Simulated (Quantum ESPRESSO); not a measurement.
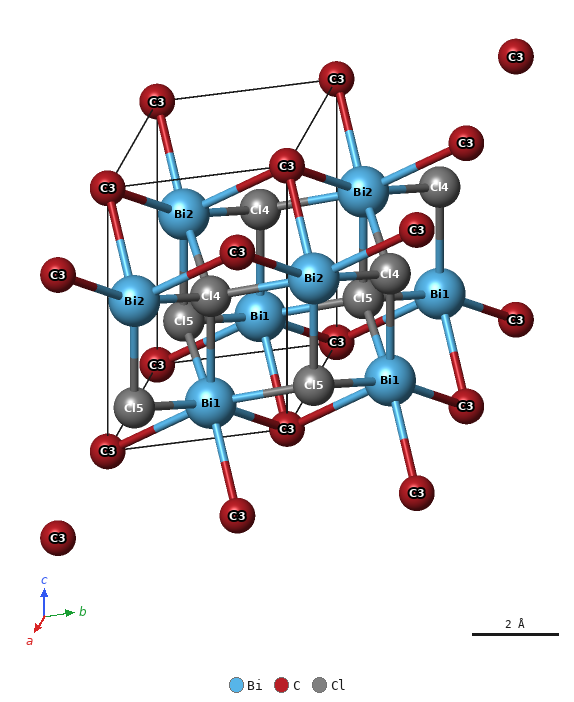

**Figure 1.** The structure as given in the input (ball-and-stick view of the cell of the calculation, repeated 2 × 2 × 1, seen at an oblique angle; atoms are numbered from 1 in the order of the input). An atom can appear more than once, as a periodic image.

Run report: Bi$_{2}$CCl$_{2}$, fields calculation (part 1 of 2)

The run: fields calculation of Bi$_{2}$CCl$_{2}$ (P-3m1, 5 atoms in the cell). Method and program: Kohn-Sham DFT of a periodic cell, revPBE, SSSP 1.3 efficiency PBE, no spin polarisation (Quantum ESPRESSO 7.5).

The structure was made by swapping elements on the sites of another compound; it need not be a known phase.

Input
```
&CONTROL
  calculation = 'scf'
  prefix = 'pwscf'
  outdir = './tmp'
  pseudo_dir = './pseudo'
  tprnfor = .true.
  tstress = .true.
  disk_io = 'low'
/
&SYSTEM
  ibrav = 0
  nat = 5
  ntyp = 3
  ecutwfc = 55
  ecutrho = 440
  nbnd = 33
  input_dft = 'revpbe'
  occupations = 'smearing'
  smearing = 'gaussian'
  degauss = 0.00734986
/
&ELECTRONS
  conv_thr = 1d-09
  electron_maxstep = 120
  mixing_beta = 0.5
/
ATOMIC_SPECIES
Bi   208.9804 Bi_pbe_v1.uspp.F.UPF
C     12.0110 C.pbe-n-kjpaw_psl.1.0.0.UPF
Cl    35.4500 cl_pbe_v1.4.uspp.F.UPF
CELL_PARAMETERS angstrom
   4.3308960400    0.0000000000    0.0000000000
  -2.1654480200    3.7506659900    0.0000000000
   0.0000000000    0.0000000000    7.0385224900
ATOMIC_POSITIONS crystal
Bi     0.3333333300    0.6666666700    0.2371270100
Bi     0.6666666700    0.3333333300    0.7628729900
C      0.0000000000    0.0000000000    0.0000000000
Cl     0.3333333300    0.6666666700    0.6425309800
Cl     0.6666666700    0.3333333300    0.3574690200
K_POINTS automatic
7 7 4 0 0 0
```

File pp_density.in
```
&INPUTPP
  prefix = 'pwscf'
  outdir = './tmp'
  filplot = 'density.dat'
  plot_num = 0
/
&PLOT
  nfile = 1
  filepp(1) = 'density.dat'
  iflag = 3
  output_format = 6
  fileout = 'density.cube'
/
```

File pp_potential.in
```
&INPUTPP
  prefix = 'pwscf'
  outdir = './tmp'
  filplot = 'potential.dat'
  plot_num = 11
/
&PLOT
  nfile = 1
  filepp(1) = 'potential.dat'
  iflag = 3
  output_format = 6
  fileout = 'potential.cube'
/
```

File pp_potential_ks.in
```
&INPUTPP
  prefix = 'pwscf'
  outdir = './tmp'
  filplot = 'potential_ks.dat'
  plot_num = 1
/
&PLOT
  nfile = 1
  filepp(1) = 'potential_ks.dat'
  iflag = 3
  output_format = 6
  fileout = 'potential_ks.cube'
/
```

Hardware: 1 thread of Intel Xeon @ 2.90GHz (Ice Lake), 16 GiB of memory available, shared host.

Command:
```bash
OMP_NUM_THREADS=1 pw.x -in pw.in > pw.out
OMP_NUM_THREADS=1 pp.x -in pp_density.in > pp_density.out
OMP_NUM_THREADS=1 pp.x -in pp_potential.in > pp_potential.out
OMP_NUM_THREADS=1 pp.x -in pp_potential_ks.in > pp_potential_ks.out
```

Log
```
This program is part of the open-source Quantum ESPRESSO suite
     for quantum simulation of materials; please cite
         "P. Giannozzi et al., J. Phys.:Condens. Matter 21 395502 (2009);
         "P. Giannozzi et al., J. Phys.:Condens. Matter 29 465901 (2017);
         "P. Giannozzi et al., J. Chem. Phys. 152 154105 (2020);
          URL
     in publications or presentations arising from this work. More details at

     file C.pbe-n-kjpaw_psl.1.0.0.UPF: wavefunction(s)  2S 2P renormalized

     IMPORTANT: XC functional enforced from input :
     Exchange-correlation= REVPBE
                           (   1   4   4   4   0   0   0)
     Any further DFT definition will be discarded
     Please, verify this is what you really want

     Message from routine setup:
     using ibrav=0 with symmetry is DISCOURAGED, use correct ibrav instead

     G-vector sticks info
     --------------------
     sticks:   dense  smooth     PW     G-vecs:    dense   smooth      PW
     Sum        2053    1027    295               120293    42429    6519

     Using Slab Decomposition

     bravais-lattice index     =            0
     lattice parameter (alat)  =       8.1842  a.u.
     unit-cell volume          =     771.5503 (a.u.)^3
     number of atoms/cell      =            5
     number of atomic types    =            3
     number of electrons       =        48.00
     number of Kohn-Sham states=           33
     kinetic-energy cutoff     =      55.0000  Ry
     charge density cutoff     =     440.0000  Ry
     scf convergence threshold =      1.0E-09
     mixing beta               =       0.5000
     number of iterations used =            8  plain     mixing
     Exchange-correlation= REVPBE
                           (   1   4   4   4   0   0   0)

     celldm(1)=   8.184207  celldm(2)=   0.000000  celldm(3)=   0.000000
     celldm(4)=   0.000000  celldm(5)=   0.000000  celldm(6)=   0.000000

     crystal axes: (cart. coord. in units of alat)
               a(1) = (   1.000000   0.000000   0.000000 )
               a(2) = (  -0.500000   0.866025   0.000000 )
               a(3) = (   0.000000   0.000000   1.625189 )

     reciprocal axes: (cart. coord. in units 2 pi/alat)
               b(1) = (  1.000000  0.577350 -0.000000 )
               b(2) = (  0.000000  1.154701  0.000000 )
               b(3) = (  0.000000 -0.000000  0.615313 )

     PseudoPot. # 1 for Bi read from file:
     Bi_pbe_v1.uspp.F.UPF
     Pseudo is Ultrasoft + core correction, Zval = 15.0
     Generated by new atomic code, or converted to UPF format
     Using radial grid of  899 points,  6 beta functions with:
                l(1) =   0
                l(2) =   0
                l(3) =   1
                l(4) =   1
                l(5) =   2
                l(6) =   2
     Q(r) pseudized with  6 coefficients,  rinner =    1.000   1.000   1.000
                                                       1.000   1.000

     PseudoPot. # 2 for C  read from file:
     C.pbe-n-kjpaw_psl.1.0.0.UPF
     Pseudo is Projector augmented-wave + core cor, Zval =  4.0
     Generated using "atomic" code by A. Dal Corso  v.5.1
     Shape of augmentation charge: PSQ
     Using radial grid of 1073 points,  4 beta functions with:
                l(1) =   0
                l(2) =   0
                l(3) =   1
                l(4) =   1
     Q(r) pseudized with 0 coefficients

     PseudoPot. # 3 for Cl read from file:
     cl_pbe_v1.4.uspp.F.UPF
     Pseudo is Ultrasoft + core correction, Zval =  7.0
     Generated by new atomic code, or converted to UPF format
     Using radial grid of  909 points,  6 beta functions with:
                l(1) =   0
                l(2) =   0
                l(3) =   1
                l(4) =   1
                l(5) =   2
                l(6) =   2
     Q(r) pseudized with  8 coefficients,  rinner =    1.300   1.300   1.300
                                                       1.300   1.300

     atomic species   valence    mass     pseudopotential
     Bi               15.00   208.98040     Bi( 1.00)
     C                 4.00    12.01100     C ( 1.00)
     Cl                7.00    35.45000     Cl( 1.00)

     12 Sym. Ops., with inversion, found

   Cartesian axes

     site n.     atom                  positions (alat units)
         1        Bi     tau(   1) = (  -0.0000000   0.5773503   0.3853761  )
         2        Bi     tau(   2) = (   0.5000000   0.2886751   1.2398124  )
         3        C      tau(   3) = (   0.0000000   0.0000000   0.0000000  )
         4        Cl     tau(   4) = (  -0.0000000   0.5773503   1.0442340  )
         5        Cl     tau(   5) = (   0.5000000   0.2886751   0.5809545  )

     number of k points=    28  Gaussian smearing, width (Ry)=  0.0073
                       cart. coord. in units 2pi/alat
        k(    1) = (   0.0000000   0.0000000   0.0000000), wk =   0.0102041
        k(    2) = (   0.0000000   0.0000000   0.1538283), wk =   0.0204082
        k(    3) = (   0.0000000   0.0000000  -0.3076566), wk =   0.0102041
        k(    4) = (   0.0000000   0.1649572   0.0000000), wk =   0.0612245
        k(    5) = (   0.0000000   0.1649572   0.1538283), wk =   0.0612245
        k(    6) = (   0.0000000   0.1649572  -0.3076566), wk =   0.0612245
        k(    7) = (   0.0000000   0.3299144   0.0000000), wk =   0.0612245
        k(    8) = (   0.0000000   0.3299144   0.1538283), wk =   0.0612245
        k(    9) = (   0.0000000   0.3299144  -0.3076566), wk =   0.0612245
        k(   10) = (   0.0000000   0.4948717   0.0000000), wk =   0.0612245
        k(   11) = (   0.0000000   0.4948717   0.1538283), wk =   0.0612245
        k(   12) = (   0.0000000   0.4948717  -0.3076566), wk =   0.0612245
        k(   13) = (   0.1428571   0.2474358   0.0000000), wk =   0.0612245
        k(   14) = (   0.1428571   0.2474358   0.1538283), wk =   0.1224490
        k(   15) = (   0.1428571   0.2474358  -0.3076566), wk =   0.0612245
        k(   16) = (   0.1428571   0.4123930   0.0000000), wk =   0.1224490
        k(   17) = (   0.1428571   0.4123930   0.1538283), wk =   0.1224490
        k(   18) = (   0.1428571   0.4123930  -0.3076566), wk =   0.1224490
        k(   19) = (   0.1428571   0.5773503   0.0000000), wk =   0.0612245
        k(   20) = (   0.1428571   0.5773503   0.1538283), wk =   0.1224490
        k(   21) = (   0.1428571   0.5773503  -0.3076566), wk =   0.0612245
        k(   22) = (   0.2857143   0.4948717   0.0000000), wk =   0.0612245
        k(   23) = (   0.2857143   0.4948717   0.1538283), wk =   0.1224490
        k(   24) = (   0.2857143   0.4948717  -0.3076566), wk =   0.0612245
        k(   25) = (   0.0000000   0.1649572  -0.1538283), wk =   0.0612245
        k(   26) = (   0.0000000   0.3299144  -0.1538283), wk =   0.0612245
        k(   27) = (   0.0000000   0.4948717  -0.1538283), wk =   0.0612245
        k(   28) = (  -0.1428571   0.4123930  -0.1538283), wk =   0.1224490

     Dense  grid:   120293 G-vectors     FFT dimensions: (  60,  60,  90)

     Smooth grid:    42429 G-vectors     FFT dimensions: (  40,  40,  64)

     Check: negative core charge=   -0.000002

     Initial potential from superposition of free atoms

     starting charge      45.9999, renormalised to      48.0000

     negative rho (up, down):  1.194E-01 0.000E+00
     Starting wfcs are   30 randomized atomic wfcs +    3 random wfcs

     Self-consistent Calculation

     iteration #  1     ecut=    55.00 Ry     beta= 0.50
     Davidson diagonalization with overlap
     ethr =  1.00E-02,  avg # of iterations =  7.3

     negative rho (up, down):  1.113E-01 0.000E+00

     total energy              =    -453.83309216 Ry
     estimated scf accuracy    <       3.32789766 Ry

     iteration #  2     ecut=    55.00 Ry     beta= 0.50
     Davidson diagonalization with overlap
     ethr =  6.93E-03,  avg # of iterations =  3.6

     negative rho (up, down):  1.136E-01 0.000E+00

     total energy              =    -454.44701109 Ry
     estimated scf accuracy    <       9.06021519 Ry

     iteration #  3     ecut=    55.00 Ry     beta= 0.50
     Davidson diagonalization with overlap
     ethr =  6.93E-03,  avg # of iterations =  2.9

     negative rho (up, down):  1.134E-01 0.000E+00

     total energy              =    -455.40317009 Ry
     estimated scf accuracy    <       0.20662659 Ry

     iteration #  4     ecut=    55.00 Ry     beta= 0.50
     Davidson diagonalization with overlap
     ethr =  4.30E-04,  avg # of iterations =  4.6

     negative rho (up, down):  1.130E-01 0.000E+00

     total energy              =    -455.43660083 Ry
     estimated scf accuracy    <       0.01550974 Ry

     iteration #  5     ecut=    55.00 Ry     beta= 0.50
     Davidson diagonalization with overlap
     ethr =  3.23E-05,  avg # of iterations =  4.4

     negative rho (up, down):  1.131E-01 0.000E+00

     total energy              =    -455.43837646 Ry
     estimated scf accuracy    <       0.00126330 Ry

     iteration #  6     ecut=    55.00 Ry     beta= 0.50
     Davidson diagonalization with overlap
     ethr =  2.63E-06,  avg # of iterations =  4.9

     negative rho (up, down):  1.131E-01 0.000E+00

     total energy              =    -455.43860346 Ry
     estimated scf accuracy    <       0.00022177 Ry

     iteration #  7     ecut=    55.00 Ry     beta= 0.50
     Davidson diagonalization with overlap
     ethr =  4.62E-07,  avg # of iterations =  2.0

     negative rho (up, down):  1.131E-01 0.000E+00

     total energy              =    -455.43865335 Ry
     estimated scf accuracy    <       0.00006761 Ry

     iteration #  8     ecut=    55.00 Ry     beta= 0.50
     Davidson diagonalization with overlap
     ethr =  1.41E-07,  avg # of iterations =  2.2

     negative rho (up, down):  1.131E-01 0.000E+00

     total energy              =    -455.43866894 Ry
     estimated scf accuracy    <       0.00000920 Ry

     iteration #  9     ecut=    55.00 Ry     beta= 0.50
     Davidson diagonalization with overlap
     ethr =  1.92E-08,  avg # of iterations =  4.4

     negative rho (up, down):  1.131E-01 0.000E+00

     total energy              =    -455.43867219 Ry
     estimated scf accuracy    <       0.00000021 Ry

     iteration # 10     ecut=    55.00 Ry     beta= 0.50
     Davidson diagonalization with overlap
     ethr =  4.45E-10,  avg # of iterations =  3.4

     negative rho (up, down):  1.131E-01 0.000E+00

     total energy              =    -455.43867231 Ry
     estimated scf accuracy    <       0.00000010 Ry

     iteration # 11     ecut=    55.00 Ry     beta= 0.50
     Davidson diagonalization with overlap
     ethr =  2.02E-10,  avg # of iterations =  2.0

     negative rho (up, down):  1.131E-01 0.000E+00

     total energy              =    -455.43867232 Ry
     estimated scf accuracy    <          1.4E-09 Ry

     iteration # 12     ecut=    55.00 Ry     beta= 0.50
     Davidson diagonalization with overlap
     ethr =  2.94E-12,  avg # of iterations =  4.7

     negative rho (up, down):  1.131E-01 0.000E+00

     End of self-consistent calculation

          k = 0.0000 0.0000 0.0000 (  5299 PWs)   bands (ev):

   -14.2757 -14.2757 -14.2749 -14.2749 -14.2567 -14.2377 -14.2248 -14.2248
   -14.2109 -14.2109  -9.0210  -7.8473  -1.4457  -1.3502   2.4193   3.0863
     3.0863   3.3841   4.0659   4.0659   5.7910   8.8063   8.8063   8.9534
    10.3175  10.5914  10.5914  11.2804  11.2804  11.4108  15.3206  15.4372
    15.4372

          k = 0.0000 0.0000 0.1538 (  5323 PWs)   bands (ev):

   -14.2767 -14.2767 -14.2744 -14.2744 -14.2560 -14.2380 -14.2226 -14.2226
   -14.2127 -14.2127  -9.0069  -7.8705  -1.9291  -0.6517   2.2656   3.0992
     3.0992   3.2168   4.0512   4.0512   5.9089   8.8573   8.9021   8.9021
    10.0533  10.0533  10.1333  11.6073  11.8485  11.8485  15.6731  15.7356
    15.7356

          k = 0.0000 0.0000-0.3077 (  5360 PWs)   bands (ev):

   -14.2773 -14.2773 -14.2741 -14.2741 -14.2553 -14.2384 -14.2187 -14.2187
   -14.2162 -14.2162  -8.9922  -7.8943  -2.1118  -0.1975   2.0325   3.0791
     3.1125   3.1125   4.0360   4.0360   6.0228   8.7750   9.0658   9.0658
     9.6482   9.6482   9.9953  11.7299  12.2293  12.2293  15.9327  16.3281
    16.3281

          k = 0.0000 0.1650 0.0000 (  5337 PWs)   bands (ev):

   -14.2863 -14.2806 -14.2719 -14.2708 -14.2469 -14.2346 -14.2260 -14.2259
   -14.2140 -14.2107  -8.9073  -7.8006  -1.6336  -1.4628   1.8343   2.9257
     3.2116   3.4068   3.9915   4.6299   5.5361   8.6195   8.8563   8.9037
    10.0499  10.5332  10.6950  11.3240  11.8682  12.3266  15.5753  15.5797
    16.0639

          k = 0.0000 0.1650 0.1538 (  5328 PWs)   bands (ev):

   -14.2874 -14.2793 -14.2723 -14.2707 -14.2475 -14.2349 -14.2236 -14.2236
   -14.2154 -14.2127  -8.8940  -7.8213  -2.0558  -0.8818   1.8117   2.9466
     2.9514   3.5152   3.9658   4.5888   5.6260   8.3467   8.7873   8.8900
     9.9853  10.5543  10.8757  11.6466  11.7896  12.3702  15.5829  15.7556
    15.9879

          k = 0.0000 0.1650-0.3077 (  5326 PWs)   bands (ev):

   -14.2870 -14.2794 -14.2732 -14.2701 -14.2479 -14.2350 -14.2218 -14.2194
   -14.2165 -14.2165  -8.8803  -7.8423  -2.2396  -0.4940   1.7173   2.8065
     2.9630   3.4867   3.9432   4.5790   5.7524   8.1551   8.8767   8.9035
     9.8893  10.2863  10.6715  11.9679  12.2173  12.3303  15.4285  16.0173
    16.0730

          k = 0.0000 0.3299 0.0000 (  5325 PWs)   bands (ev):

   -14.3028 -14.2922 -14.2633 -14.2614 -14.2360 -14.2281 -14.2279 -14.2272
   -14.2194 -14.2105  -8.6068  -7.7197  -2.1694  -1.6441   1.2536   2.6158
     2.9951   3.8123   3.8394   4.9062   5.2045   8.2619   8.8472   8.9303
    10.3745  10.6891  10.9909  12.1948  12.8953  13.1688  15.2495  15.9363
    16.4733

          k = 0.0000 0.3299 0.1538 (  5310 PWs)   bands (ev):

   -14.3034 -14.2909 -14.2627 -14.2621 -14.2394 -14.2295 -14.2255 -14.2221
   -14.2199 -14.2128  -8.5959  -7.7338  -2.3526  -1.4528   1.4183   2.6468
     2.8324   3.7659   3.9335   4.9227   5.1537   8.0836   8.4602   8.8451
    10.6846  11.1753  11.5761  11.9611  12.3147  12.7684  15.4545  16.0786
    16.2209
```

Timing: the Quantum ESPRESSO run behind this (5 atoms in its input) needed 2.1 min (wall time) on one thread of Intel Xeon Platinum 8375C (Ice Lake). The machine was shared with other jobs, which can slow a run.
